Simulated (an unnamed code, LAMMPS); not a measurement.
# Structural relaxation of glassy NaFeSi2O6 (120 atoms)

How does glassy NaFeSi2O6 (120 atoms) relax, and what do bonds, charges and levels look like afterwards?

Calculated with the unnamed code; Kohn-Sham DFT, PBE, PAW (set soft_2), plane waves.

**What experiment says.** Gaussian fit of the first maximum of the total correlation function from room-temperature neutron diffraction (“Nature and distribution of iron sites in a sodium silicate glass   investigated by neutron diffraction and EPSR simulation”, 2008, arxiv:0805.1850): nearest Si–O distance 1.63 Å; number of O about Si 3.9; nearest Fe–O distance 1.89 Å (by neutron diffraction, T(r) peak position); nearest O–O distance 2.66 Å (by neutron diffraction, T(r) peak position); number of O about Fe 4.3 (by neutron diffraction with Fe isotope substitution, Gaussian fit).

### 1. Starting point

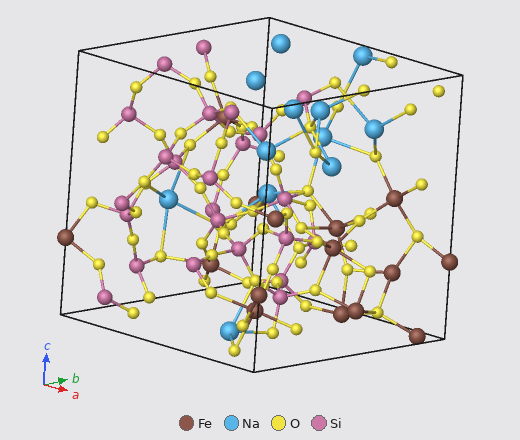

The cell as given, slightly off an axis (iron brown, sodium blue, oxygen yellow, silicon pink). Bonds to atoms that aren't drawn are left out. Some periodic images of atoms are drawn too.

The cell holds 120 atoms: 12 Fe, 12 Na, 72 O and 24 Si. Its edges and angles: a = 11.856 Å, b = 11.856 Å, c = 11.856 Å, α = 90.0°, β = 90.0°, γ = 90.0°. 120 atoms (12 Fe, 12 Na, 72 O, 24 Si) placed at random at 2.76 g/cm³, melted at 4500 K for 20 ps at fixed volume with the Morse and Coulomb pair potential with partial charges (Pedone, Malavasi, Menziani, Cormack and Segre, J. Phys. Chem. B 110, 11780 (2006)). Quenched from 4500 K to 300 K at 10 K/ps and fixed volume, held 5 ps.

Limits known from the start: The quench rate of 10 K/ps is many orders above laboratory rates, so the cell is likely richer in defects and strain than a real sample. The network of bonds at the start is that of the classical potential that made the cell. Without a Hubbard term or exact exchange, open shells on Fe are likely too delocalised. The Brillouin zone is sampled at Γ only, in a cell whose shortest periodic width is 12 Å.

### 2. Single point at the start

A single point comes first, to see the forces before anything moves.

Input file input.yaml:

```yaml
crystal:
  lattice:
    - [11.8563, 0.0, 0.0]
    - [0.0, 11.8563, 0.0]
    - [0.0, 0.0, 11.8563]
  atoms:
    - { symbol: Fe, position: [0.81075, 0.89576, 0.22301], spin: 5.0 }
    - { symbol: Fe, position: [0.61368, 0.79075, 0.36216], spin: -5.0 }
    - { symbol: Fe, position: [0.97542, 0.8796, 0.02082], spin: 5.0 }
    - { symbol: Fe, position: [0.78473, 0.59928, 0.34863], spin: -5.0 }
    [... 110 atom lines left out ...]
    - { symbol: Si, position: [0.07207, 0.8298, 0.56027] }
    - { symbol: Si, position: [0.20198, 0.01728, 0.1078] }
    - { symbol: Si, position: [0.03905, 0.72783, 0.31325] }
    - { symbol: Si, position: [0.06617, 0.21977, 0.7467] }
    - { symbol: Si, position: [0.02177, 0.63891, 0.93695] }
    - { symbol: Si, position: [0.10522, 0.20682, 0.37752] }
magnetization:
  spin_polarized: true
kpoints:
  mp_grid: { grid: [1, 1, 1] }
hamiltonian:
  xc: pbe
scf:
  occupations: { method: fermi_dirac, width: 0.05 }
  lower_state_search: "off"
output:
  forces: true
```

The run is started by

```bash
> dft run input.yaml --threads 4 --pin off --max-ram 8192MiB --backend cpu --events-out ev --progress --plain --runs-dir out
```

Elapsed: 57 s, on 4 threads of Intel Xeon 6975P-C (Granite Rapids), shared host; peak memory 4.5 GiB; 3.7 min of CPU time.

Numbers from this run:

```yaml
free_energy: -127791.9421 eV
free_energy_per_atom: -1064.9328 eV/atom
scf_cycles: 31
r_m_s_force_component: 1.205 eV/Å
longest_force: 5.276 eV/Å
fermi_energy: 4.754 eV
total_moment: -9.524 μB
absolute_moment: 54.67 μB
```

The r.m.s. force component of 1.2 eV/Å sets the starting point.

Neighbours are counted within 2.12 Å (O-Si), 2.58 Å (O-Fe), 2.88 Å (O-Na).

Length of the force by element and coordination:

```tsv
element	coordination	atoms	mean length of the force (eV/Å)	spread	least	most
Fe	all	12	1.40	0.642	0.602	2.82
Fe	4	2	1.35	0.622	0.729	1.97
Fe	5	7	1.25	0.506	0.602	2.05
Fe	6	3	1.81	0.759	0.992	2.82
Na	all	12	0.496	0.298	0.212	1.34
Na	2	2	0.631	0.0574	0.574	0.689
Na	3	3	0.512	0.154	0.338	0.713
Na	4	4	0.550	0.454	0.268	1.34
Na	5	1	0.212	0	0.212	0.212
Na	6	2	0.371	0.0308	0.340	0.401
O	all	72	1.85	0.965	0.237	5.28
O	2	29	1.87	0.809	0.777	4.84
O	3	28	1.83	0.923	0.563	3.81
O	4	14	1.92	1.28	0.237	5.28
O	5	1	0.704	0	0.704	0.704
Si	all	24	2.52	1.02	0.446	5.04
```

### 3. Relaxation

With the cell held, the atoms are moved downhill towards a nearby minimum.

input.yaml: that of step 2 with these lines changed.

```diff
@@ -18 +18,4 @@
   forces: true
+relax:
+  f_tol: 0.03
+  max_steps: 63
```

The job ended after 11 min (4 threads; peak memory 4.6 GiB).

Step by step (22 of 25):

```tsv
step	energy less that of the first step (eV)	largest force component (eV/Å)
1	0.0000	4.4374
2	-4.9839	2.5210
3	-8.2744	0.7603
4	-9.0331	0.4916
6	-9.8824	0.4810
7	-10.1699	0.4005
8	-10.3470	0.6332
9	-10.5728	0.2757
10	-10.6465	0.3609
11	-10.7510	0.2283
12	-10.7922	0.1914
14	-10.8701	0.2658
15	-10.9058	0.0640
16	-10.9269	0.1006
17	-10.9478	0.1123
18	-10.9545	0.0844
19	-10.9637	0.0673
20	-10.9668	0.0596
22	-10.9727	0.0428
23	-10.9734	0.0320
24	-10.9729	0.0233
25	-10.9740	0.0230
```

Relaxation steps 21, 24 were tried and not accepted.

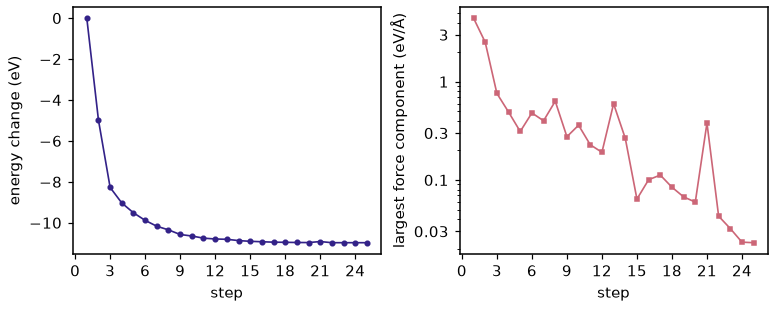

Energy and largest force along the relaxation.

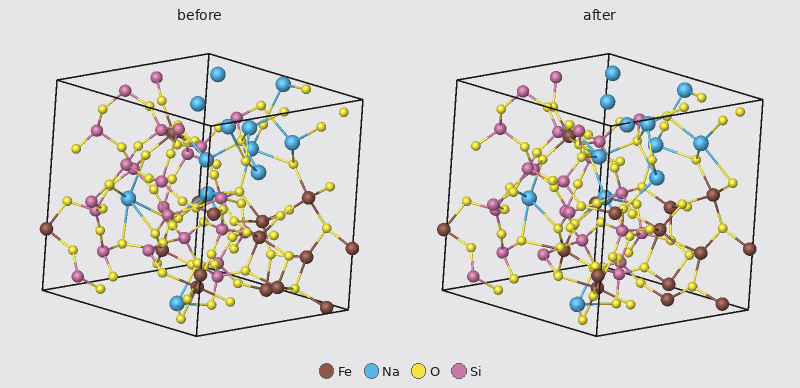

The structure before and after the relaxation, drawn at the same scale. Bonds to atoms that aren't drawn are left out.

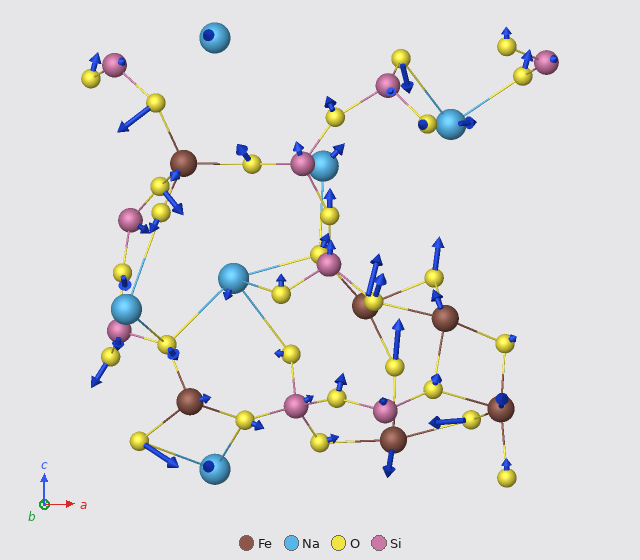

Displacements in the relaxation, exaggerated; the longest in the cell stands for 0.93 Å. Drawn is a slice 4 Å thick, seen along the normal of the ac plane. Bonds to atoms that aren't drawn are left out.

The atoms that moved most (Å):

```tsv
atom	dx	dy	dz	length
O36	0.636	-0.554	-0.402	0.934
Fe2	0.237	0.318	0.806	0.898
O47	-0.683	0.522	-0.099	0.866
O55	0.063	-0.135	0.823	0.836
Na16	-0.379	0.547	-0.476	0.818
O74	-0.642	0.030	-0.491	0.808
O32	-0.446	0.157	-0.592	0.757
Fe12	-0.025	-0.680	0.252	0.725
```

The relaxation changed the energy by -91.5 meV/atom, and atoms moved by 0.39 Å r.m.s., 0.93 Å at most.

### 4. Structure statistics after relaxation

Bonds before and after, by the cutoffs listed below:

```tsv
pair	bonds before	bonds after	mean before (Å)	mean after (Å)	spread before (Å)	spread after (Å)
O-Si	96	96	1.621	1.643	0.048	0.023
O-Fe	61	55	2.028	1.973	0.148	0.139
O-Na	40	44	2.440	2.405	0.151	0.117
```

Density 2.76 g/cm³, 13.89 Å³ an atom.

Pair distribution functions g(r), in bins of 0.2 Å:

```tsv
r (Å)	total	O-O	O-Si	O-Fe	O-Na	Si-Si	Si-Fe
1.50	0.11	0.00	0.46	0.00	0.00	0.00	0.00
1.70	3.19	0.00	13.18	0.24	0.00	0.00	0.00
1.90	0.98	0.00	0.00	8.21	0.00	0.00	0.00
2.10	0.24	0.00	0.00	1.64	0.33	0.00	0.00
2.30	0.43	0.00	0.00	0.74	2.85	0.00	0.00
2.50	0.48	0.51	0.00	0.13	2.38	0.00	0.00
2.70	1.96	5.05	0.05	0.32	0.63	0.00	0.00
2.90	0.71	1.24	0.00	0.27	0.84	1.05	0.55
3.10	1.00	1.03	0.12	0.39	0.72	5.02	3.10
3.30	0.96	0.71	0.59	0.35	0.85	0.88	3.38
3.50	1.06	0.90	1.02	1.19	0.57	0.00	1.70
3.70	1.09	0.63	1.67	1.34	1.41	0.00	0.17
3.90	0.93	0.60	1.56	0.96	1.02	0.00	1.05
4.10	1.18	0.81	1.54	2.05	0.92	1.22	0.41
4.30	1.06	0.64	1.87	1.29	1.04	0.86	0.63
4.50	0.88	0.85	0.76	1.44	0.80	1.03	0.90
4.70	0.97	0.93	0.76	1.15	1.44	1.25	1.03
4.90	1.00	1.33	0.77	0.83	1.02	0.96	0.67
5.10	1.12	1.65	0.68	0.79	1.06	1.15	0.70
5.30	1.02	1.29	0.68	0.87	0.99	1.48	1.23
5.50	0.98	1.04	0.84	0.68	1.02	1.29	1.21
5.70	0.92	0.88	1.03	0.88	0.73	1.42	1.28
```

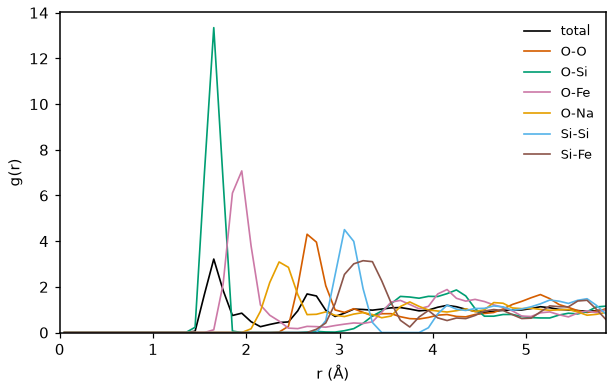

Pair distribution functions, lightly smoothed.

Bonds by pair of elements; cutoffs follow the first minimum of g(r), held within bounds set by covalent radii, and pairs that aren't listed don't count as bonded:

```tsv
pair A-B	cutoff (Å)	bonds	mean length (Å)	spread (Å)	shortest (Å)	B about A	A about B
O-Si	2.08	96	1.64	0.023	1.58	1.33	4
O-Fe	2.52	55	1.97	0.139	1.80	0.764	4.58
O-Na	2.71	44	2.40	0.117	2.13	0.611	3.67
```

How many atoms have how many bonded neighbours:

```tsv
element	mean	2	3	4	5	6
Fe	4.58	0	0	6	5	1
Na	3.67	0	7	3	1	1
O	2.71	29	35	8	0	0
Si	4	0	0	24	0	0
```

Bond angles (no mean is given where the spread exceeds 20°):

```tsv
angle	count	mean (°)	spread (°)
O-Si-O	144	109	3.9
O-Fe-O	101	-	-
O-Na-O	64	-	-
Na-O-Si	52	111	13.6
Fe-O-Si	41	130	15.3
```

Oxygen atoms by the number of network formers (Si, P, Ge, B, Al, As, Ga) bound to them:

```tsv
network formers bound to O	O atoms	per cent
0	5	6.9
1	38	52.8
2	29	40.3
```

Network units: each former by its oxygen neighbours and how many of them bridge to another former:

```tsv
former	O neighbours	bridging O	atoms
Si	4	0	1
Si	4	1	3
Si	4	2	9
Si	4	3	7
Si	4	4	4
```

Bond length by coordination (bonds to H left out):

```tsv
element	coordination	atoms	mean bond length (Å)
Fe	4	6	1.91
Fe	5	5	2.00
Fe	6	1	2.13
Na	3	7	2.4
Na	4	3	2.38
Na	5	1	2.45
Na	6	1	2.43
O	2	29	1.68
O	3	35	1.97
O	4	8	2.14
```

Rings of the network by King's shortest-path rule, up to 12 atoms, one path for each pair of neighbours; H, halogens, alkali and alkaline-earth atoms are left out, and the last column divides by all other atoms, bonded or not:

```tsv
ring size (atoms)	rings	per network atom
4	3	0.028
6	12	0.111
8	21	0.194
10	25	0.231
12	25	0.231
```

First main peaks of g(r), for some of the pairs, lie near 2.7 Å (O-O), 1.6 Å (O-Si), 1.9 Å (O-Fe), 2.4 Å (O-Na), 3.1 Å (Si-Si) and 3.3 Å (Si-Fe). Counting bonds as in the table, 50 % of Fe atoms have 4, 58 % of Na atoms have 3, 49 % of O atoms have 3 and all Si atoms have 4 bonded neighbours. The O-Si-O angle averages 109° with a spread of 4°. Counting bonds to Si alone, not to Fe, 40 % of the oxygens join two of these atoms and 53 % one; 7 % join none. The commonest Si unit has 4 oxygens, 2 of them shared with other formers (9 of 24 atoms). Rings of 10 and 12 atoms are the most common (29 % each of those counted); sizes run from 4 to 12, where the search stops.

### 5. Single point at the relaxed geometry

One more single point at the end of the walk gives the fuller output and checks the residual forces.

Input file input.yaml:

```yaml
crystal:
  lattice:
    - [11.8563, 0.0, 0.0]
    - [0.0, 11.8563, 0.0]
    - [0.0, 0.0, 11.8563]
  atoms:
    - { symbol: Fe, position: [0.77823, 0.88953, 0.23568], spin: 5.0 }
    - { symbol: Fe, position: [0.63367, 0.8176, 0.4301], spin: -5.0 }
    - { symbol: Fe, position: [0.95273, 0.87358, 0.0334], spin: 5.0 }
    - { symbol: Fe, position: [0.77214, 0.61257, 0.38019], spin: -5.0 }
    [... 110 atom lines left out ...]
    - { symbol: Si, position: [0.09142, 0.83241, 0.54733] }
    - { symbol: Si, position: [0.18681, 0.00371, 0.1059] }
    - { symbol: Si, position: [0.03833, 0.74322, 0.29121] }
    - { symbol: Si, position: [0.06443, 0.24372, 0.75183] }
    - { symbol: Si, position: [0.02865, 0.62806, 0.94141] }
    - { symbol: Si, position: [0.11334, 0.19836, 0.38342] }
magnetization:
  spin_polarized: true
kpoints:
  mp_grid: { grid: [1, 1, 1] }
hamiltonian:
  xc: pbe
scf:
  occupations: { method: fermi_dirac, width: 0.05 }
  lower_state_search: "off"
output:
  forces: true
  stress: true
  populations: true
  dos:
    method: { smearing: { sigma: 0.1 } }
    de: 0.1
    projected: { site_lists: { Fe: [Fe], Na: [Na], O: [O], Si: [Si] } }
  eigenvalues: true
  write_density: true
  write_potential: true
  volumetric_format: npy
  elf: true
```

Elapsed: 62 s, on 4 threads; peak memory 4.6 GiB; 4.1 min of CPU time.

Read from the output:

```
free energy                                      : -127802.9160 eV
free energy per atom                             : -1065.0243 eV/atom
SCF cycles                                       : 29
pressure                                         : -0.8286 GPa
r.m.s. force component                           : 0.00488 eV/Å
longest force                                    : 0.02905 eV/Å
Fermi energy                                     : 4.564 eV
spacing of highest filled and lowest empty level : 0.2251 eV
levels partly filled by over 2 per cent          : 2
total moment                                     : -9.81 μB
absolute moment                                  : 54.32 μB
spilling of the projection                       : 0.008937
```

(Continued in part 2 of 2.)

[Logs are printed without paths, hosts, clocks, repeated set-up lines and the standing remarks that a program may print on its own settings, such as how far it seeks lower states.]

[Hosts, paths, dates, database ids (printed as entryN), source tags and the programs' standing remarks are cut or masked in the printed files.]
